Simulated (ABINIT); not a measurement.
# Beyond one shot: LiBr (Fm-3m), part 3 of 3

How far does self-consistency move the gap of LiBr (Fm-3m)?

ABINIT 10.8.3; PBE and many-body steps on it, plane waves. Known limits of the many-body steps: not at the basis limit; no spin-orbit coupling; coarse k mesh.

So far. Step 11 (QSGW, cycle 3): Against the cycle before, the gap moves by +0.161 eV.

### 14. QSGW, cycle 4

This step: QSGW on PBE, plane waves, norm-conserving pseudopotentials.

run.abi

```
acell 3*1.0 Angstrom
rprim 
  0.000000000000 2.750650000000 2.750650000000
  2.750650000000 0.000000000000 2.750650000000
  2.750650000000 2.750650000000 0.000000000000
ntypat 2
znucl 3 35
natom 2
typat 1 2
xred 
  0.000000000000 0.000000000000 0.000000000000
  0.500000000000 0.500000000000 0.500000000000
pp_dirpath "pseudos"
pseudos "Li.upf, Br.upf"
ecut 33
ngkpt 4 4 4
nshiftk 1
shiftk 0 0 0
kptopt 1
chksymbreak 0
istwfk *1
occopt 1
irdwfk 1
optdriver 4
nband 36
gwcalctyp 28
ecutsigx 33
symsigma 0
nkptgw 8
kptgw 
  0.0000000000 0.0000000000 0.0000000000
  0.2500000000 0.0000000000 0.0000000000
  0.5000000000 0.0000000000 0.0000000000
  0.2500000000 0.2500000000 0.0000000000
  0.5000000000 0.2500000000 0.0000000000
  -0.2500000000 0.2500000000 0.0000000000
  0.5000000000 0.5000000000 0.0000000000
  -0.2500000000 0.5000000000 0.2500000000
bdgw 
  1 15
  1 15
  1 15
  1 15
  1 15
  1 15
  1 15
  1 15
ecuteps 4
irdscr 1
ppmodel 1
irdqps 1
rhoqpmix 0.3
indata_prefix "in"
outdata_prefix "out"
tmpdata_prefix "tmp"
```

On the command line:

```console
> OMP_NUM_THREADS=1 mpirun -n 4 abinit run.abi > log
```

Numbers of over 12 decimals in the logs are rounded to 6 here.

Log:

```text
.Version 10.8.3 of ABINIT. v10.8.2 released Aug 2026.

 Symmetries : space group Fm -3 m (#225); Bravais cF (face-center cubic)
[... echo of the input left out ...]
== DATASET  1 ==================================================================
-   mpi_nproc: 4, omp_nthreads: 1 (-1 if OMP is not activated)

--- !DatasetInfo
iteration_state: {dtset: 1, }
dimensions: {natom: 2, nkpt: 8, mband: 36, nsppol: 1, nspinor: 1, nspden: 1, mpw: 2637, }
cutoff_energies: {ecut:  33.0, pawecutdg:  -1.0, }
[...]
.  kptgw no:  3; Maximum DeltaE = (  -0.121   0.035) for band index:  2
[...]
.  kptgw no:  7; Maximum DeltaE = (  -0.226   0.032) for band index:  2
.  kptgw no:  8; Maximum DeltaE = (  -0.209   0.015) for band index:  2

== END DATASET(S) ==============================================================
================================================================================

 -outvars: echo values of variables after computation  --------
           etotal      0.0000000000E+00
            nband          36
             nkpt           8
          spgroup         225
 [... the other variables as echoed above ...]

 Calculation completed.
```

The job ended after 33 s (4 MPI ranks of Intel Xeon Platinum 8488C (Sapphire Rapids), shared host; peak memory 1 GiB; 2.2 min of CPU time).

This step gave:

```
quasiparticle gap on the mesh                         : 7.807 eV
gap of the density functional on the mesh             : 4.938 eV
k of the valence top                                  : 0, 0, 0
k of the conduction bottom                            : 0, 0, 0
least direct quasiparticle gap on the computed points : 7.807 eV
```

Against the cycle before, the gap moves by +0.082 eV.

### 15. Screening, 4×4×4 mesh, 36 bands, screening to 108.8 eV

This step: RPA screening on PBE, plane waves, norm-conserving pseudopotentials.

run.abi

```
acell 3*1.0 Angstrom
rprim 
  0.000000000000 2.750650000000 2.750650000000
  2.750650000000 0.000000000000 2.750650000000
  2.750650000000 2.750650000000 0.000000000000
ntypat 2
znucl 3 35
natom 2
typat 1 2
xred 
  0.000000000000 0.000000000000 0.000000000000
  0.500000000000 0.500000000000 0.500000000000
pp_dirpath "pseudos"
pseudos "Li.upf, Br.upf"
ecut 33
ngkpt 4 4 4
nshiftk 1
shiftk 0 0 0
kptopt 1
chksymbreak 0
istwfk *1
occopt 1
irdwfk 1
optdriver 3
nband 36
ecuteps 4
inclvkb 2
awtr 1
symchi 1
gwcalctyp 28
mbpt_sciss 3.100 eV
nqptdm 1
qptdm 
  0 0 0
indata_prefix "in"
outdata_prefix "out"
tmpdata_prefix "tmp"
```

Log:

```text
.Version 10.8.3 of ABINIT. v10.8.2 released Aug 2026.

 Symmetries : space group Fm -3 m (#225); Bravais cF (face-center cubic)
[... echo of the input left out ...]
== DATASET  1 ==================================================================
-   mpi_nproc: 4, omp_nthreads: 1 (-1 if OMP is not activated)

--- !DatasetInfo
iteration_state: {dtset: 1, }
dimensions: {natom: 2, nkpt: 8, mband: 36, nsppol: 1, nspinor: 1, nspden: 1, mpw: 2637, }
cutoff_energies: {ecut:  33.0, pawecutdg:  -1.0, }
[...]
[... chi0 elements left out ...]
 For q-point:  0.000010 0.000020 0.000030
  dielectric constant =   2.7485
  dielectric constant without local fields =   3.1430

  Average fulfillment of the sum rule on Im[epsilon] for q-point    1 :     70.38  [%]
[... wings left out ...]
== END DATASET(S) ==============================================================
================================================================================

 -outvars: echo values of variables after computation  --------
           etotal      0.0000000000E+00
            nband          36
             nkpt           8
          spgroup         225
 [... the other variables as echoed above ...]

 Calculation completed.
```

Elapsed: 2 s, on 4 MPI ranks; peak memory 0.12 GiB; 7.2 s of CPU time.

This step gave:

* ε∞ with local fields, on this mesh, along the program's q direction: 2.748
* the same without local fields: 3.143
* plasma frequency: 18.20 eV
* plane waves in the screening matrix: 113

This screening uses the functional's bands under a rigid shift, the mean opening of the cycle before.

### 16. Screening, 4×4×4 mesh, 36 bands, screening to 108.8 eV

This step: RPA screening on PBE from quasiparticle energies and orbitals, plane waves, norm-conserving pseudopotentials.

Changes to run.abi since step 15:

```diff
@@ -29,7 +29,13 @@
 symchi 1
+irdqps 1
 gwcalctyp 28
-mbpt_sciss 3.100 eV
-nqptdm 1
+nqptdm 7
 qptdm 
-  0 0 0
+  0.2500000000 0.0000000000 0.0000000000
+  0.5000000000 0.0000000000 0.0000000000
+  0.2500000000 0.2500000000 0.0000000000
+  0.5000000000 0.2500000000 0.0000000000
+  -0.2500000000 0.2500000000 0.0000000000
+  0.5000000000 0.5000000000 0.0000000000
+  -0.2500000000 0.5000000000 0.2500000000
 indata_prefix "in"
```

mrgscr.stdin

```
2
merged
q0_SCR
out_SCR
1
```

On the command line:

```console
> OMP_NUM_THREADS=1 mpirun -n 4 abinit run.abi > log; mrgscr < mrgscr.stdin
```

Log:

```text
.Version 10.8.3 of ABINIT. v10.8.2 released Aug 2026.

 Symmetries : space group Fm -3 m (#225); Bravais cF (face-center cubic)
[... echo of the input left out ...]
== DATASET  1 ==================================================================
-   mpi_nproc: 4, omp_nthreads: 1 (-1 if OMP is not activated)

--- !DatasetInfo
iteration_state: {dtset: 1, }
dimensions: {natom: 2, nkpt: 8, mband: 36, nsppol: 1, nspinor: 1, nspden: 1, mpw: 2637, }
cutoff_energies: {ecut:  33.0, pawecutdg:  -1.0, }
[...]
q-point number  1        q = ( 0.250000, 0.000000, 0.000000) [r.l.u.]
--------------------------------------------------------------------------------
[... chi0 elements left out ...]
  Average fulfillment of the sum rule on Im[epsilon] for q-point    2 :    101.04  [%]

--------------------------------------------------------------------------------
  q-point number  2        q = ( 0.500000, 0.000000, 0.000000) [r.l.u.]
--------------------------------------------------------------------------------
[... chi0 elements left out ...]
  Average fulfillment of the sum rule on Im[epsilon] for q-point    3 :     88.47  [%]

 [... 5 further q-points ...]
```

Wall time 3.1 s (4 MPI ranks); peak memory 0.27 GiB; 11 s of CPU time.

Numbers from this step:

- plasma frequency: 18.20 eV
- plane waves in the screening matrix: 113

This screening reads the quasiparticle levels of the cycle before.

### 17. QSGW, cycle 5

This step: QSGW on PBE, plane waves, norm-conserving pseudopotentials.

Changes to run.abi since step 16:

```diff
@@ -23,12 +23,10 @@
 irdwfk 1
-optdriver 3
+optdriver 4
 nband 36
-ecuteps 4
-inclvkb 2
-awtr 1
-symchi 1
-irdqps 1
 gwcalctyp 28
-nqptdm 7
-qptdm 
+ecutsigx 33
+symsigma 0
+nkptgw 8
+kptgw 
+  0.0000000000 0.0000000000 0.0000000000
   0.2500000000 0.0000000000 0.0000000000
@@ -40,2 +38,16 @@
   -0.2500000000 0.5000000000 0.2500000000
+bdgw 
+  1 15
+  1 15
+  1 15
+  1 15
+  1 15
+  1 15
+  1 15
+  1 15
+ecuteps 4
+irdscr 1
+ppmodel 1
+irdqps 1
+rhoqpmix 0.3
 indata_prefix "in"
```

On the command line:

```console
> OMP_NUM_THREADS=1 mpirun -n 4 abinit run.abi > log
```

Log:

```text
.Version 10.8.3 of ABINIT. v10.8.2 released Aug 2026.

 Symmetries : space group Fm -3 m (#225); Bravais cF (face-center cubic)
[... echo of the input left out ...]
== DATASET  1 ==================================================================
-   mpi_nproc: 4, omp_nthreads: 1 (-1 if OMP is not activated)

--- !DatasetInfo
iteration_state: {dtset: 1, }
dimensions: {natom: 2, nkpt: 8, mband: 36, nsppol: 1, nspinor: 1, nspden: 1, mpw: 2637, }
cutoff_energies: {ecut:  33.0, pawecutdg:  -1.0, }
[...]
.  kptgw no:  3; Maximum DeltaE = (  -0.035   0.031) for band index:  2
[...]
.  kptgw no:  7; Maximum DeltaE = (   0.073  -0.016) for band index:  2
.  kptgw no:  8; Maximum DeltaE = (   0.022  -0.001) for band index:  7

== END DATASET(S) ==============================================================
================================================================================

 -outvars: echo values of variables after computation  --------
           etotal      0.0000000000E+00
            nband          36
             nkpt           8
          spgroup         225
 [... the other variables as echoed above ...]

 Calculation completed.
```

Elapsed: 32 s, on 4 MPI ranks; peak memory 1 GiB.

This step gave:

* quasiparticle gap on the mesh: 7.847 eV
* gap of the density functional on the mesh: 4.938 eV
* k of the valence top: 0, 0, 0
* k of the conduction bottom: 0, 0, 0
* least direct quasiparticle gap on the computed points: 7.847 eV

Against the cycle before, the gap moves by +0.040 eV.

### 18. Screening, 4×4×4 mesh, 36 bands, screening to 108.8 eV

This step: RPA screening on PBE, plane waves, norm-conserving pseudopotentials.

run.abi

```
acell 3*1.0 Angstrom
rprim 
  0.000000000000 2.750650000000 2.750650000000
  2.750650000000 0.000000000000 2.750650000000
  2.750650000000 2.750650000000 0.000000000000
ntypat 2
znucl 3 35
natom 2
typat 1 2
xred 
  0.000000000000 0.000000000000 0.000000000000
  0.500000000000 0.500000000000 0.500000000000
pp_dirpath "pseudos"
pseudos "Li.upf, Br.upf"
ecut 33
ngkpt 4 4 4
nshiftk 1
shiftk 0 0 0
kptopt 1
chksymbreak 0
istwfk *1
occopt 1
irdwfk 1
optdriver 3
nband 36
ecuteps 4
inclvkb 2
awtr 1
symchi 1
gwcalctyp 28
mbpt_sciss 3.139 eV
nqptdm 1
qptdm 
  0 0 0
indata_prefix "in"
outdata_prefix "out"
tmpdata_prefix "tmp"
```

Log:

```text
.Version 10.8.3 of ABINIT. v10.8.2 released Aug 2026.

 Symmetries : space group Fm -3 m (#225); Bravais cF (face-center cubic)
[... echo of the input left out ...]
== DATASET  1 ==================================================================
-   mpi_nproc: 4, omp_nthreads: 1 (-1 if OMP is not activated)

--- !DatasetInfo
iteration_state: {dtset: 1, }
dimensions: {natom: 2, nkpt: 8, mband: 36, nsppol: 1, nspinor: 1, nspden: 1, mpw: 2637, }
cutoff_energies: {ecut:  33.0, pawecutdg:  -1.0, }
[...]
[... chi0 elements left out ...]
 For q-point:  0.000010 0.000020 0.000030
  dielectric constant =   2.7431
  dielectric constant without local fields =   3.1358

  Average fulfillment of the sum rule on Im[epsilon] for q-point    1 :     70.47  [%]
[... wings left out ...]
== END DATASET(S) ==============================================================
================================================================================

 -outvars: echo values of variables after computation  --------
           etotal      0.0000000000E+00
            nband          36
             nkpt           8
          spgroup         225
 [... the other variables as echoed above ...]

 Calculation completed.
```

Run time: 2.1 s. Hardware: 4 MPI ranks; peak memory 0.12 GiB; 7.7 s of CPU time.

This step gave:

* ε∞ with local fields, on this mesh, along the program's q direction: 2.743
* the same without local fields: 3.136
* plasma frequency: 18.20 eV
* plane waves in the screening matrix: 113

This screening uses the functional's bands under a rigid shift, the mean opening of the cycle before.

### 19. Screening, 4×4×4 mesh, 36 bands, screening to 108.8 eV

This step: RPA screening on PBE from quasiparticle energies and orbitals, plane waves, norm-conserving pseudopotentials.

Changes to run.abi since step 18:

```diff
@@ -29,7 +29,13 @@
 symchi 1
+irdqps 1
 gwcalctyp 28
-mbpt_sciss 3.139 eV
-nqptdm 1
+nqptdm 7
 qptdm 
-  0 0 0
+  0.2500000000 0.0000000000 0.0000000000
+  0.5000000000 0.0000000000 0.0000000000
+  0.2500000000 0.2500000000 0.0000000000
+  0.5000000000 0.2500000000 0.0000000000
+  -0.2500000000 0.2500000000 0.0000000000
+  0.5000000000 0.5000000000 0.0000000000
+  -0.2500000000 0.5000000000 0.2500000000
 indata_prefix "in"
```

mrgscr.stdin is that of step 16.

On the command line:

```console
> OMP_NUM_THREADS=1 mpirun -n 4 abinit run.abi > log; mrgscr < mrgscr.stdin
```

Log:

```text
.Version 10.8.3 of ABINIT. v10.8.2 released Aug 2026.

 Symmetries : space group Fm -3 m (#225); Bravais cF (face-center cubic)
[... echo of the input left out ...]
== DATASET  1 ==================================================================
-   mpi_nproc: 4, omp_nthreads: 1 (-1 if OMP is not activated)

--- !DatasetInfo
iteration_state: {dtset: 1, }
dimensions: {natom: 2, nkpt: 8, mband: 36, nsppol: 1, nspinor: 1, nspden: 1, mpw: 2637, }
cutoff_energies: {ecut:  33.0, pawecutdg:  -1.0, }
[...]
q-point number  1        q = ( 0.250000, 0.000000, 0.000000) [r.l.u.]
--------------------------------------------------------------------------------
[... chi0 elements left out ...]
  Average fulfillment of the sum rule on Im[epsilon] for q-point    2 :    101.13  [%]

--------------------------------------------------------------------------------
  q-point number  2        q = ( 0.500000, 0.000000, 0.000000) [r.l.u.]
--------------------------------------------------------------------------------
[... chi0 elements left out ...]
  Average fulfillment of the sum rule on Im[epsilon] for q-point    3 :     88.53  [%]

 [... 5 further q-points ...]
```

Wall time 3 s (4 MPI ranks); peak memory 0.27 GiB.

Numbers from this step:

* plasma frequency: 18.20 eV
* plane waves in the screening matrix: 113

This screening reads the quasiparticle levels of the cycle before.

### 20. QSGW, cycle 6

This step: QSGW on PBE, plane waves, norm-conserving pseudopotentials.

Changes to run.abi since step 19:

```diff
@@ -23,12 +23,10 @@
 irdwfk 1
-optdriver 3
+optdriver 4
 nband 36
-ecuteps 4
-inclvkb 2
-awtr 1
-symchi 1
-irdqps 1
 gwcalctyp 28
-nqptdm 7
-qptdm 
+ecutsigx 33
+symsigma 0
+nkptgw 8
+kptgw 
+  0.0000000000 0.0000000000 0.0000000000
   0.2500000000 0.0000000000 0.0000000000
@@ -40,2 +38,16 @@
   -0.2500000000 0.5000000000 0.2500000000
+bdgw 
+  1 15
+  1 15
+  1 15
+  1 15
+  1 15
+  1 15
+  1 15
+  1 15
+ecuteps 4
+irdscr 1
+ppmodel 1
+irdqps 1
+rhoqpmix 0.3
 indata_prefix "in"
```

On the command line:

```console
> OMP_NUM_THREADS=1 mpirun -n 4 abinit run.abi > log
```

Log:

```text
.Version 10.8.3 of ABINIT. v10.8.2 released Aug 2026.

 Symmetries : space group Fm -3 m (#225); Bravais cF (face-center cubic)
[... echo of the input left out ...]
== DATASET  1 ==================================================================
-   mpi_nproc: 4, omp_nthreads: 1 (-1 if OMP is not activated)

--- !DatasetInfo
iteration_state: {dtset: 1, }
dimensions: {natom: 2, nkpt: 8, mband: 36, nsppol: 1, nspinor: 1, nspden: 1, mpw: 2637, }
cutoff_energies: {ecut:  33.0, pawecutdg:  -1.0, }
[...]
.  kptgw no:  3; Maximum DeltaE = (  -0.041   0.008) for band index:  3
[...]
.  kptgw no:  7; Maximum DeltaE = (  -0.081  -0.009) for band index:  2
.  kptgw no:  8; Maximum DeltaE = (  -0.025   0.002) for band index:  2

== END DATASET(S) ==============================================================
================================================================================

 -outvars: echo values of variables after computation  --------
           etotal      0.0000000000E+00
            nband          36
             nkpt           8
          spgroup         225
 [... the other variables as echoed above ...]

 Calculation completed.
```

It took 33 s on 4 MPI ranks; peak memory 1 GiB.

Numbers from this step:

| Item | Value |
| --- | --- |
| quasiparticle gap on the mesh | 7.859 eV |
| gap of the density functional on the mesh | 4.938 eV |
| k of the valence top | 0, 0, 0 |
| k of the conduction bottom | 0, 0, 0 |
| least direct quasiparticle gap on the computed points | 7.859 eV |

Against the cycle before, the gap moves by +0.012 eV.

### 21. Side by side

Times are wall times on 4 MPI ranks of Intel Xeon Platinum 8488C (Sapphire Rapids), shared host, good to a factor of about two. A run's time includes the screening step that it read.

```csv
run,mesh,bands,screening cutoff (eV),DFT gap (eV),gap on the mesh (eV),direct (eV),ε∞ used,time
G0W0,4×4×4,36,108.8,4.938,6.868,6.868,3.34,5.6 s
"QSGW, cycle 1",4×4×4,36,108.8,4.938,7.285,7.285,3.34,35 s
"QSGW, cycle 2",4×4×4,36,108.8,4.938,7.564,7.564,2.82,38 s
"QSGW, cycle 3",4×4×4,36,108.8,4.938,7.725,7.725,2.78,38 s
"QSGW, cycle 4",4×4×4,36,108.8,4.938,7.807,7.807,2.76,38 s
"QSGW, cycle 5",4×4×4,36,108.8,4.938,7.847,7.847,2.75,37 s
"QSGW, cycle 6",4×4×4,36,108.8,4.938,7.859,7.859,2.74,38 s
```

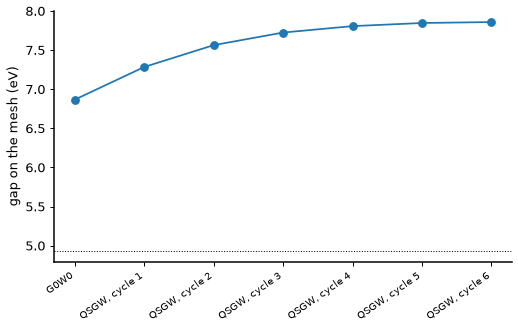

The gap through the cycles; the dotted line is the starting gap.

### 22. Results

```json
{
 "G0W0": "6.868 eV",
 "QSGW, cycle 1": "7.285 eV",
 "QSGW, cycle 2": "7.564 eV",
 "QSGW, cycle 3": "7.725 eV",
 "QSGW, cycle 4": "7.807 eV",
 "QSGW, cycle 5": "7.847 eV",
 "QSGW, cycle 6": "7.859 eV",
 "known limits": "not at the basis limit; no spin-orbit coupling; coarse k mesh"
}
```

What this shows: Only the bands that the input lists are updated; the others, empty or deep, keep the functional's energies or take a rigid shift. QSGW ends at 7.86 eV, +0.99 eV from G0W0, after 6 cycles that took 3.7 min beside the first screening; the last moved the gap by 0.012 eV. Bands and cutoff are finite, so the gap is not at the basis limit. The miss can reach some tenths of an eV and take either sign; the mesh is an error of its own. The 4×4×4 mesh is coarse for this cell, which bears on the long-range parts of exchange and screening. In the updated screening the q = 0 part is built from Kohn-Sham bands under a rigid shift, the other q from the quasiparticle levels. The many-body steps are scalar-relativistic: spin-orbit coupling is not in them.

[Paths, hosts, dates, memory and timing lines, banners, echoed tables and standing remarks are left out of the program output.]

[Logs are printed without paths, hosts, clocks, repeated set-up lines and the standing remarks that a program may print on its own settings, such as how far it seeks lower states.]

[Runs of the session that timed out or met a known fault of the program may be left out.]

[Hosts, paths, dates, database ids (printed as entryN), source tags and the programs' standing remarks are cut or masked in the printed files.]

[G0W0 gaps are taken among the corrected bands and points alone; a level outside them can change the order at an edge.]

[Where the unnamed code stands beside ABINIT at settings called matched, ABINIT's density can come from a denser mesh and the files from another edition; pairs whose starting gaps differed by over 0.03 eV were left out, so agreement reads better than it is.]
